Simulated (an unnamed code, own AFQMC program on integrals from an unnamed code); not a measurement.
# CHSi (doublet): AFQMC on the coupled-cluster ladder, cc-pVDZ

Aim: compute CHSi (doublet) with auxiliary-field quantum Monte Carlo on the same integrals as coupled cluster, and set the energies side by side.

Program: unnamed code, Gaussian basis, and an in-house AFQMC program on its integrals; all values are calculated. Level of theory: cc-pVDZ, frozen cores. These are calculated values, not measurements.

The runs, in order: PBE (unrestricted); r2SCAN (unrestricted); PBE0 (unrestricted); B3LYP (unrestricted); wB97M-V (unrestricted); B2PLYP (unrestricted); CCSD(T) on UHF; CCSDT(Q) on UHF; CCSDTQ on UHF; CCSD(T) on UHF; CCSD(T) on UHF; PBE (unrestricted); r2SCAN (unrestricted); PBE0 (unrestricted); B3LYP (unrestricted); wB97M-V (unrestricted); B2PLYP (unrestricted); Phaseless AFQMC, CISD trial on UHF; Phaseless AFQMC, single-determinant trial on UHF; Free-projection AFQMC, CISD trial on UHF; Phaseless AFQMC, CISD trial on UHF; Free-projection AFQMC, CISD trial on UHF; CCSD(T) on ROHF; CCSDT(Q) on ROHF; CCSDTQ on ROHF; Phaseless AFQMC, CISD trial on ROHF; Phaseless AFQMC, single-determinant trial on ROHF; Phaseless AFQMC, CISD trial on ROHF; Free-projection AFQMC, CISD trial on ROHF.

5 further runs of the same task are left out: 5 that didn't finish.

## 1. What is computed

The geometry is a PBE0/def2-TZVP stationary point (not a proven minimum).

3 atoms, charge 0, spin multiplicity 2.

Atoms are counted from 1 here; the program's logs count them from 0.

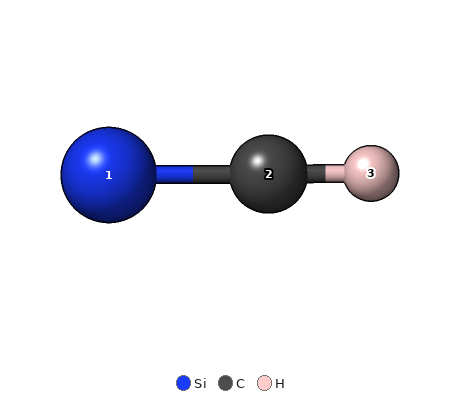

The geometry (silicon blue, carbon dark grey, hydrogen pink); atoms are numbered from 1 in the order of the file.

Geometry (Å):

```
Si    0.00000    0.00000    1.48144
C     0.00000    0.00000   -0.20101
H     0.00000    0.00000   -1.28043
```

## 2. PBE (unrestricted)

in.yaml

```yaml
crystal:
  periodic: [false, false, false]
  atoms:
    - {symbol: Si, position_ang: [0.000000, 0.000000, 1.481442]}
    - {symbol: C, position_ang: [0.000000, 0.000000, -0.201009]}
    - {symbol: H, position_ang: [0.000000, 0.000000, -1.280432]}
basis:
  gaussian: {orbitals: cc-pVDZ}
magnetization: {spin_polarized: true, initial_magnetization: 1}
hamiltonian: {xc: {name: PBE}}
output: {orbitals: {seedname: orbitals}}
```

On the command line:

```bash
dft run in.yaml --threads 1 --pin off --events-out ev --progress --plain --max-ram 8192MiB --backend cpu
```

The program printed, cut to the lines that bear on the results:

```text
Functional definition: PBE
  name "PBE"
  cite "Perdew, Burke & Ernzerhof, Phys. Rev. Lett. 77, 3865 (1996) doi:10.1103/PhysRevLett.77.3865"
  parent pbe
[...]
362 factors; integrals over basis functions are off by at most 9.4e-4 eV
[...]
mean field -8921.21583181 eV, -327.8486348019 hartree, gradient 1.2e-5 eV, S^2 0.755422; 5 other end points of the search recorded, 0 dependent functions left out
reference -8921.21585638 eV, -327.8486357046 hartree; 11, 10 occupied and 26, 27 virtual orbitals, 362 factors
Total energy: -8921.21585638 eV, -327.8486357046 hartree
```

Wall time 2.4 s (1 thread of AMD EPYC 7R13 (Zen 3), shared host); peak memory 0.73 GiB.

From the report: ⟨S²⟩ of the determinant 0.755 (pure doublet: 0.75).

## 3. r2SCAN (unrestricted)

in.yaml: that of step 2 with these lines changed.

```diff
@@ -9,3 +9,2 @@
 magnetization: {spin_polarized: true, initial_magnetization: 1}
-hamiltonian: {xc: {name: PBE}}
-output: {orbitals: {seedname: orbitals}}
+hamiltonian: {xc: {name: r2SCAN}}
```

The command is unchanged.

The program printed, cut to the lines that bear on the results:

```text
Functional definition: r2SCAN
  name "r2SCAN"
  cite "Furness, Kaplan, Ning, Perdew & Sun, J. Phys. Chem. Lett. 11, 8208 (2020) doi:10.1021/acs.jpclett.0c02405"
  cite "Furness, Kaplan, Ning, Perdew & Sun, J. Phys. Chem. Lett. 11, 9248 (2020) doi:10.1021/acs.jpclett.0c03077"
  parent r2scan
[...]
362 factors; integrals over basis functions are off by at most 9.4e-4 eV
[...]
mean field -8925.27706052 eV, -327.9978822040 hartree, gradient 3.5e-5 eV, S^2 0.760454; 6 other end points of the search recorded, 0 dependent functions left out
reference -8925.27706848 eV, -327.9978824966 hartree; 11, 10 occupied and 26, 27 virtual orbitals, 362 factors
Total energy: -8925.27706848 eV, -327.9978824966 hartree
```

Wall time 3.4 s (1 thread of AMD EPYC 7R13 (Zen 3), shared host); peak memory 0.73 GiB.

From the report: ⟨S²⟩ of the determinant 0.760 (pure doublet: 0.75).

## 4. PBE0 (unrestricted)

in.yaml: that of step 3 with these lines changed.

```diff
@@ -9,2 +9,3 @@
 magnetization: {spin_polarized: true, initial_magnetization: 1}
-hamiltonian: {xc: {name: r2SCAN}}
+hamiltonian: {xc: {name: PBE0}}
+output: {orbitals: {seedname: orbitals}}
```

Same command.

The program printed, cut to the lines that bear on the results:

```text
Functional definition: PBE0
  name "PBE0"
  cite "Adamo & Barone, J. Chem. Phys. 110, 6158 (1999) doi:10.1063/1.478522"
  cite "Perdew, Burke & Ernzerhof, Phys. Rev. Lett. 77, 3865 (1996) doi:10.1103/PhysRevLett.77.3865"
  parent pbe
[...]
362 factors; integrals over basis functions are off by at most 9.4e-4 eV
[...]
mean field -8921.98858665 eV, -327.8770330183 hartree, gradient 2.7e-5 eV, S^2 0.758859; 3 other end points of the search recorded, 0 dependent functions left out
reference -8921.98860551 eV, -327.8770337113 hartree; 11, 10 occupied and 26, 27 virtual orbitals, 362 factors
Total energy: -8921.98860551 eV, -327.8770337113 hartree
```

Run time: 1.7 s. Hardware: 1 thread of AMD EPYC 7R13 (Zen 3), shared host; peak memory 0.73 GiB.

From the report: ⟨S²⟩ of the determinant 0.759 (pure doublet: 0.75).

## 5. B3LYP (unrestricted)

in.yaml: that of step 4 with these lines changed.

```diff
@@ -9,3 +9,2 @@
 magnetization: {spin_polarized: true, initial_magnetization: 1}
-hamiltonian: {xc: {name: PBE0}}
-output: {orbitals: {seedname: orbitals}}
+hamiltonian: {xc: {name: B3LYP}}
```

Same command.

The program printed, cut to the lines that bear on the results:

```text
Functional definition: B3LYP
  name "B3LYP"
  cite "Stephens, Devlin, Chabalowski & Frisch, J. Phys. Chem. 98, 11623 (1994) doi:10.1021/j100096a001"
  cite "Becke, Phys. Rev. A 38, 3098 (1988) doi:10.1103/PhysRevA.38.3098"
  cite "Lee, Yang & Parr, Phys. Rev. B 37, 785 (1988) doi:10.1103/PhysRevB.37.785"
  cite "Vosko, Wilk & Nusair, Can. J. Phys. 58, 1200 (1980) doi:10.1139/p80-159"
[...]
362 factors; integrals over basis functions are off by at most 9.4e-4 eV
[...]
mean field -8927.27240800 eV, -328.0712098714 hartree, gradient 3.4e-5 eV, S^2 0.756424; 3 other end points of the search recorded, 0 dependent functions left out
reference -8927.27258105 eV, -328.0712162307 hartree; 11, 10 occupied and 26, 27 virtual orbitals, 362 factors
Total energy: -8927.27258105 eV, -328.0712162307 hartree
```

It took 1.5 s on 1 thread of AMD EPYC 7R13 (Zen 3), shared host; peak memory 0.73 GiB.

From the report: ⟨S²⟩ of the determinant 0.756 (pure doublet: 0.75).

## 6. wB97M-V (unrestricted)

in.yaml: that of step 5 with these lines changed.

```diff
@@ -9,2 +9,3 @@
 magnetization: {spin_polarized: true, initial_magnetization: 1}
-hamiltonian: {xc: {name: B3LYP}}
+hamiltonian: {xc: {name: wB97M-V}}
+output: {orbitals: {seedname: orbitals}}
```

Launched as before.

The program printed, cut to the lines that bear on the results:

```text
Functional definition: wB97M-V
  name "wB97M-V"
  cite "Mardirossian & Head-Gordon, J. Chem. Phys. 144, 214110 (2016) doi:10.1063/1.4952647"
  cite "Becke, J. Chem. Phys. 107, 8554 (1997) doi:10.1063/1.475007"
  cite "Vydrov & Van Voorhis, J. Chem. Phys. 133, 244103 (2010) doi:10.1063/1.3521275"
  # Of w^i u^j: cxij and so on, Table III.
[...]
  gx(w, u) = 1 - cx + cx01*u + cx10*w
[...]
362 factors; integrals over basis functions are off by at most 9.4e-4 eV
122 factors; integrals over basis functions are off by at most 1.6e-5 eV
[...]
mean field -8925.80015165 eV, -328.0171054487 hartree, gradient 3.7e-5 eV, S^2 0.757686; 0 other end points of the search recorded, 0 dependent functions left out
reference -8925.80018006 eV, -328.0171064924 hartree; 11, 10 occupied and 26, 27 virtual orbitals, 362 factors
Total energy: -8925.80018006 eV, -328.0171064924 hartree
```

Run time: 2.6 s. Hardware: 1 thread of AMD EPYC 7R13 (Zen 3), shared host; peak memory 0.73 GiB.

From the report: ⟨S²⟩ of the determinant 0.758 (pure doublet: 0.75).

## 7. B2PLYP (unrestricted)

in.yaml: that of step 6 with these lines changed.

```diff
@@ -9,3 +9,3 @@
 magnetization: {spin_polarized: true, initial_magnetization: 1}
-hamiltonian: {xc: {name: wB97M-V}}
-output: {orbitals: {seedname: orbitals}}
+hamiltonian: {xc: {name: B2PLYP}}
+correlation: {electrons: outside_noble_gas}
```

Same command.

The program printed, cut to the lines that bear on the results:

```text
Functional definition: B2PLYP
  name "B2PLYP"
  cite "Grimme, J. Chem. Phys. 124, 034108 (2006) doi:10.1063/1.2148954"
  cite "Becke, Phys. Rev. A 38, 3098 (1988) doi:10.1103/PhysRevA.38.3098"
  cite "Lee, Yang & Parr, Phys. Rev. B 37, 785 (1988) doi:10.1103/PhysRevB.37.785"
[...]
362 factors; integrals over basis functions are off by at most 9.4e-4 eV
[...]
mean field -8920.41918223 eV, -327.8193584698 hartree, gradient 3.8e-6 eV, S^2 0.773805; 2 other end points of the search recorded, 0 dependent functions left out
6 core orbitals not correlated: weight in the atoms' cores, before any rotation towards them, 1.000 or more for the frozen orbitals, at most 0.000 for the correlated occupied ones
reference -8920.41929411 eV, -327.8193625812 hartree; 5, 4 occupied and 26, 27 virtual orbitals, 362 factors
second order -6.50362981 eV of doubles, -0.00000000 eV of singles
Total energy: -8922.17527416 eV, -327.8838936577 hartree
```

Run time: 1.1 s. Hardware: 1 thread of AMD EPYC 7R13 (Zen 3), shared host; peak memory 0.73 GiB.

From the report: ⟨S²⟩ of the determinant 0.774 (pure doublet: 0.75).

## 8. CCSD(T) on UHF

in.yaml: that of step 7 with these lines changed.

```diff
@@ -9,3 +9,2 @@
 magnetization: {spin_polarized: true, initial_magnetization: 1}
-hamiltonian: {xc: {name: B2PLYP}}
-correlation: {electrons: outside_noble_gas}
+correlation: {method: ccsd_t, electrons: outside_noble_gas, hamiltonian_folder: ham}
```

On the command line:

```bash
dft run in.yaml --threads 1 --pin off --events-out ev --progress --plain --max-ram 24576MiB --backend cuda --devices 0, --max-vram 18GiB
```

The program printed, cut to the lines that bear on the results:

```text
Functional definition: HF
  name "HF"
  cite "Fock, Z. Phys. 61, 126 (1930) doi:10.1007/BF01340294"
  parent pbe
[...]
362 factors; integrals over basis functions are off by at most 9.4e-4 eV
[...]
mean field -8905.13814216 eV, -327.2577906049 hartree, gradient 9.6e-6 eV, S^2 1.080662; 14 other end points of the search recorded, 0 dependent functions left out
[...]
reference -8905.13814216 eV, -327.2577906049 hartree; 5, 4 occupied and 26, 27 virtual orbitals, 362 factors
second order -4.55998326 eV of doubles, -0.00000000 eV of singles
cycle   1  -5.70463372 eV  change   -1.5e-3 eV  update   2.4e-3
[...]
cycle  10  -5.70936769 eV  change   -4.3e-6 eV  update   1.9e-6
perturbative correction -0.23916938 eV, -0.0087893127 hartree
Total energy: -8911.08667923 eV, -327.4763953102 hartree
```

Run time: 18 s. Hardware: 1 × NVIDIA H100 80GB HBM3 with 1 thread of AMD EPYC 7R13 (Zen 3), shared host; peak host memory 0.8 GiB.

From the report: ⟨S²⟩ of the determinant 1.081 (pure doublet: 0.75); correlation -5.9485 eV; T1 0.071; largest double amplitude 0.14.

This run also writes the integrals to the folder ham.

## 9. CCSDT(Q) on UHF

in.yaml: that of step 8 with these lines changed.

```diff
@@ -9,2 +9,2 @@
 magnetization: {spin_polarized: true, initial_magnetization: 1}
-correlation: {method: ccsd_t, electrons: outside_noble_gas, hamiltonian_folder: ham}
+correlation: {method: ccsdt_q, electrons: outside_noble_gas}
```

The command is unchanged.

The program printed, cut to the lines that bear on the results:

```text
Functional definition: HF
  name "HF"
  cite "Fock, Z. Phys. 61, 126 (1930) doi:10.1007/BF01340294"
  parent pbe
[...]
662 factors; integrals over basis functions are off by at most 1.5e-7 eV
[...]
mean field -8905.13818063 eV, -327.2577920187 hartree, gradient 2.8e-6 eV, S^2 1.080661; 14 other end points of the search recorded, 0 dependent functions left out
[...]
reference -8905.13818063 eV, -327.2577920187 hartree; 5, 4 occupied and 26, 27 virtual orbitals, 662 factors
second order -4.56000196 eV of doubles, -0.00000000 eV of singles
cycle   1  -5.13956803 eV  change   -5.8e-1 eV  update   1.0e-1
[...]
cycle  21  -6.00141972 eV  change    7.3e-7 eV  update   3.8e-7
perturbative correction -0.02487912 eV, -0.0009142908 hartree
Total energy: -8911.16447947 eV, -327.4792544164 hartree
```

It took 17 s on 1 × NVIDIA H100 80GB HBM3 with 1 thread of AMD EPYC 7R13 (Zen 3), shared host; peak host memory 0.83 GiB.

From the report: ⟨S²⟩ of the determinant 1.081 (pure doublet: 0.75); correlation -6.0263 eV; T1 0.078; largest double amplitude 0.16.

## 10. CCSDTQ on UHF

in.yaml: that of step 9 with these lines changed.

```diff
@@ -9,2 +9,2 @@
 magnetization: {spin_polarized: true, initial_magnetization: 1}
-correlation: {method: ccsdt_q, electrons: outside_noble_gas}
+correlation: {method: ccsdtq, electrons: outside_noble_gas}
```

Launched as before.

The program printed, cut to the lines that bear on the results:

```text
Functional definition: HF
  name "HF"
  cite "Fock, Z. Phys. 61, 126 (1930) doi:10.1007/BF01340294"
  parent pbe
[...]
662 factors; integrals over basis functions are off by at most 1.5e-7 eV
[...]
mean field -8905.13818063 eV, -327.2577920187 hartree, gradient 2.8e-6 eV, S^2 1.080661; 14 other end points of the search recorded, 0 dependent functions left out
[...]
6 core orbitals not correlated: weight in the atoms' cores, before any rotation towards them, 1.000 or more for the frozen orbitals, at most 0.000 for the correlated occupied ones
reference -8905.13818063 eV, -327.2577920187 hartree; 5, 4 occupied and 26, 27 virtual orbitals, 662 factors
second order -4.56000196 eV of doubles, -0.00000000 eV of singles
cycle   1  -5.13956803 eV  change   -5.8e-1 eV  update   1.0e-1
[...]
cycle  23  -6.02385821 eV  change    5.8e-7 eV  update   5.4e-7
Total energy: -8911.16203884 eV, -327.4791647246 hartree
```

It took 51 s on 1 × NVIDIA H100 80GB HBM3 with 1 thread of AMD EPYC 7R13 (Zen 3), shared host; peak host memory 0.87 GiB.

From the report: ⟨S²⟩ of the determinant 1.081 (pure doublet: 0.75); correlation -6.0239 eV; T1 0.079; largest double amplitude 0.17.

## 11. CCSD(T) on UHF

in.yaml: that of step 10 with these lines changed.

```diff
@@ -7,4 +7,4 @@
 basis:
-  gaussian: {orbitals: cc-pVDZ}
+  gaussian: {orbitals: def2-TZVPP}
 magnetization: {spin_polarized: true, initial_magnetization: 1}
-correlation: {method: ccsdtq, electrons: outside_noble_gas}
+correlation: {method: ccsd_t, electrons: outside_noble_gas}
```

Launched as before.

The program printed, cut to the lines that bear on the results:

```text
Functional definition: HF
  name "HF"
  cite "Fock, Z. Phys. 61, 126 (1930) doi:10.1007/BF01340294"
  parent pbe
[...]
518 factors; integrals over basis functions are off by at most 1.1e-3 eV
[...]
mean field -8905.66362186 eV, -327.2771016276 hartree, gradient 9.7e-6 eV, S^2 1.070365; 12 other end points of the search recorded, 0 dependent functions left out
[...]
reference -8905.66362186 eV, -327.2771016276 hartree; 5, 4 occupied and 76, 77 virtual orbitals, 518 factors
second order -5.64893253 eV of doubles, -0.00000000 eV of singles
cycle   1  -6.69614945 eV  change   -4.1e-1 eV  update   2.3e-2
[...]
cycle  10  -6.72333161 eV  change   -7.6e-6 eV  update   1.0e-5
perturbative correction -0.35727935 eV, -0.0131297738 hartree
Total energy: -8912.74423281 eV, -327.5373092809 hartree
```

Wall time 12 s (1 × NVIDIA H100 80GB HBM3 with 1 thread of AMD EPYC 7R13 (Zen 3), shared host); peak host memory 0.8 GiB.

From the report: ⟨S²⟩ of the determinant 1.070 (pure doublet: 0.75); correlation -7.0806 eV; T1 0.070; largest double amplitude 0.11.

## 12. CCSD(T) on UHF

in.yaml: that of step 11 with these lines changed.

```diff
@@ -7,3 +7,3 @@
 basis:
-  gaussian: {orbitals: def2-TZVPP}
+  gaussian: {orbitals: "def2-QZVPP.json"}
 magnetization: {spin_polarized: true, initial_magnetization: 1}
```

Same command.

The program printed, cut to the lines that bear on the results:

```text
Functional definition: HF
  name "HF"
  cite "Fock, Z. Phys. 61, 126 (1930) doi:10.1007/BF01340294"
  parent pbe
[...]
928 factors; integrals over basis functions are off by at most 1.3e-3 eV
[...]
mean field -8905.93657838 eV, -327.2871325948 hartree, gradient 9.6e-6 eV, S^2 1.070783; 12 other end points of the search recorded, 0 dependent functions left out
[...]
reference -8905.93657838 eV, -327.2871325948 hartree; 5, 4 occupied and 146, 147 virtual orbitals, 928 factors
second order -6.05897157 eV of doubles, -0.00000000 eV of singles
cycle   1  -7.00066952 eV  change   -5.7e-1 eV  update   2.8e-2
[...]
cycle  11  -7.04364351 eV  change   -1.5e-6 eV  update   7.4e-6
perturbative correction -0.39282581 eV, -0.0144360823 hartree
Total energy: -8913.37304770 eV, -327.5604178017 hartree
```

Run time: 18 s. Hardware: 1 × NVIDIA H100 80GB HBM3 with 1 thread of AMD EPYC 7R13 (Zen 3), shared host; peak host memory 0.91 GiB.

From the report: ⟨S²⟩ of the determinant 1.071 (pure doublet: 0.75); correlation -7.4365 eV; T1 0.071; largest double amplitude 0.09.

## 13. PBE (unrestricted)

in.yaml: that of step 12 with these lines changed.

```diff
@@ -7,4 +7,5 @@
 basis:
-  gaussian: {orbitals: "def2-QZVPP.json"}
+  gaussian: {orbitals: def2-TZVP}
 magnetization: {spin_polarized: true, initial_magnetization: 1}
-correlation: {method: ccsd_t, electrons: outside_noble_gas}
+hamiltonian: {xc: {name: PBE}}
+output: {orbitals: {seedname: orbitals}}
```

On the command line:

```bash
dft run in.yaml --threads 1 --pin off --events-out ev --progress --plain --max-ram 8192MiB --backend cpu
```

The program printed, cut to the lines that bear on the results:

```text
Functional definition: PBE
  name "PBE"
  cite "Perdew, Burke & Ernzerhof, Phys. Rev. Lett. 77, 3865 (1996) doi:10.1103/PhysRevLett.77.3865"
  parent pbe
[...]
476 factors; their error is unknown
[...]
mean field -8921.82340818 eV, -327.8709628214 hartree, gradient 5.2e-5 eV, S^2 0.755554; 5 other end points of the search recorded, 0 dependent functions left out
reference -8921.82343500 eV, -327.8709638071 hartree; 11, 10 occupied and 63, 64 virtual orbitals, 476 factors
Total energy: -8921.82343500 eV, -327.8709638071 hartree
```

Run time: 3.3 s. Hardware: 1 thread of AMD EPYC 7R13 (Zen 3), shared host; peak memory 0.73 GiB.

From the report: ⟨S²⟩ of the determinant 0.756 (pure doublet: 0.75).

## 14. r2SCAN (unrestricted)

in.yaml: that of step 13 with these lines changed.

```diff
@@ -9,3 +9,2 @@
 magnetization: {spin_polarized: true, initial_magnetization: 1}
-hamiltonian: {xc: {name: PBE}}
-output: {orbitals: {seedname: orbitals}}
+hamiltonian: {xc: {name: r2SCAN}}
```

The command is unchanged.

The program printed, cut to the lines that bear on the results:

```text
Functional definition: r2SCAN
  name "r2SCAN"
  cite "Furness, Kaplan, Ning, Perdew & Sun, J. Phys. Chem. Lett. 11, 8208 (2020) doi:10.1021/acs.jpclett.0c02405"
  cite "Furness, Kaplan, Ning, Perdew & Sun, J. Phys. Chem. Lett. 11, 9248 (2020) doi:10.1021/acs.jpclett.0c03077"
  parent r2scan
[...]
476 factors; their error is unknown
[...]
mean field -8925.83468735 eV, -328.0183746120 hartree, gradient 7.4e-5 eV, S^2 0.760439; 6 other end points of the search recorded, 0 dependent functions left out
reference -8925.83469751 eV, -328.0183749855 hartree; 11, 10 occupied and 63, 64 virtual orbitals, 476 factors
Total energy: -8925.83469751 eV, -328.0183749855 hartree
```

Run time: 6.5 s. Hardware: 1 thread of AMD EPYC 7R13 (Zen 3), shared host; peak memory 0.73 GiB.

From the report: ⟨S²⟩ of the determinant 0.760 (pure doublet: 0.75).

## 15. PBE0 (unrestricted)

in.yaml: that of step 14 with these lines changed.

```diff
@@ -9,2 +9,3 @@
 magnetization: {spin_polarized: true, initial_magnetization: 1}
-hamiltonian: {xc: {name: r2SCAN}}
+hamiltonian: {xc: {name: PBE0}}
+output: {orbitals: {seedname: orbitals}}
```

The command is unchanged.

The program printed, cut to the lines that bear on the results:

```text
Functional definition: PBE0
  name "PBE0"
  cite "Adamo & Barone, J. Chem. Phys. 110, 6158 (1999) doi:10.1063/1.478522"
  cite "Perdew, Burke & Ernzerhof, Phys. Rev. Lett. 77, 3865 (1996) doi:10.1103/PhysRevLett.77.3865"
  parent pbe
[...]
492 factors; their error is unknown
[...]
mean field -8922.53453245 eV, -327.8970961565 hartree, gradient 2.0e-5 eV, S^2 0.758538; 3 other end points of the search recorded, 0 dependent functions left out
reference -8922.53455247 eV, -327.8970968920 hartree; 11, 10 occupied and 63, 64 virtual orbitals, 492 factors
Total energy: -8922.53455247 eV, -327.8970968920 hartree
```

It took 2.3 s on 1 thread of AMD EPYC 7R13 (Zen 3), shared host; peak memory 0.73 GiB.

From the report: ⟨S²⟩ of the determinant 0.759 (pure doublet: 0.75).

## 16. B3LYP (unrestricted)

in.yaml: that of step 15 with these lines changed.

```diff
@@ -9,3 +9,2 @@
 magnetization: {spin_polarized: true, initial_magnetization: 1}
-hamiltonian: {xc: {name: PBE0}}
-output: {orbitals: {seedname: orbitals}}
+hamiltonian: {xc: {name: B3LYP}}
```

Launched as before.

The program printed, cut to the lines that bear on the results:

```text
Functional definition: B3LYP
  name "B3LYP"
  cite "Stephens, Devlin, Chabalowski & Frisch, J. Phys. Chem. 98, 11623 (1994) doi:10.1021/j100096a001"
  cite "Becke, Phys. Rev. A 38, 3098 (1988) doi:10.1103/PhysRevA.38.3098"
  cite "Lee, Yang & Parr, Phys. Rev. B 37, 785 (1988) doi:10.1103/PhysRevB.37.785"
  cite "Vosko, Wilk & Nusair, Can. J. Phys. 58, 1200 (1980) doi:10.1139/p80-159"
[...]
485 factors; their error is unknown
[...]
mean field -8927.90745775 eV, -328.0945475192 hartree, gradient 8.0e-5 eV, S^2 0.756048; 3 other end points of the search recorded, 0 dependent functions left out
reference -8927.90763182 eV, -328.0945539164 hartree; 11, 10 occupied and 63, 64 virtual orbitals, 485 factors
Total energy: -8927.90763182 eV, -328.0945539164 hartree
```

It took 2.5 s on 1 thread of AMD EPYC 7R13 (Zen 3), shared host; peak memory 0.73 GiB.

From the report: ⟨S²⟩ of the determinant 0.756 (pure doublet: 0.75).

(Continued in part 2 of 3.)
